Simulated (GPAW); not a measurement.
# X-ray absorption near the Pd L₃ edge of CuPd with and without a core hole

CuPd (space group Pm3̄m, No. 221); a = 2.988 Å. The absorbing Pd atom has eight Cu at 2.59 Å and six Pd at 2.99 Å as nearest neighbours. The Pd L₃ edge was computed with LDA in GPAW, from dipole transitions into the empty bands. The lines are broadened by a Gaussian of 2.25 eV full width that widens to 3.5 eV at 25 eV.

Both curves are for the same site and scaled to the same mean over the first 20 eV, so a change of the whole doesn't show. Each counts energy from its own Fermi level.

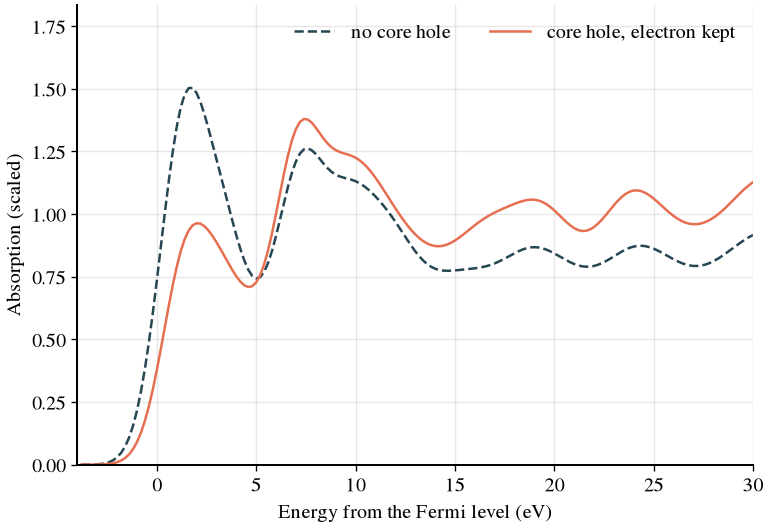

With the hole, the first 6 eV of the scaled curve hold 27 % less weight than without it. Point by point the curves differ by up to 38 % of the greatest height. In a metal the hole can pull levels below the Fermi level, where they fill and no longer absorb. Only the L₃ part is shown: the L₂ edge isn't added. The cell is small for a core hole: its images are 6.7 Å away.

Wall times of the underlying runs (GPAW, LDA, CuPd, cutoff 430 eV), all on 4 MPI ranks of Arm Neoverse V2, shared host:

| run | atoms | k-mesh | spectrum's k-mesh | empty bands | core hole | wall time |
| --- | --- | --- | --- | --- | --- | --- |
| SCF | 2 | 8×8×8 | – | – | – | 5.6 s |
| core-level spectrum | 2 | 11×11×11 | 9×9×9 | 24 | – | 9.9 s |
| core-level spectrum | 18 | 4×4×4 | 5×5×5 | 190 | XCH | 18 min |
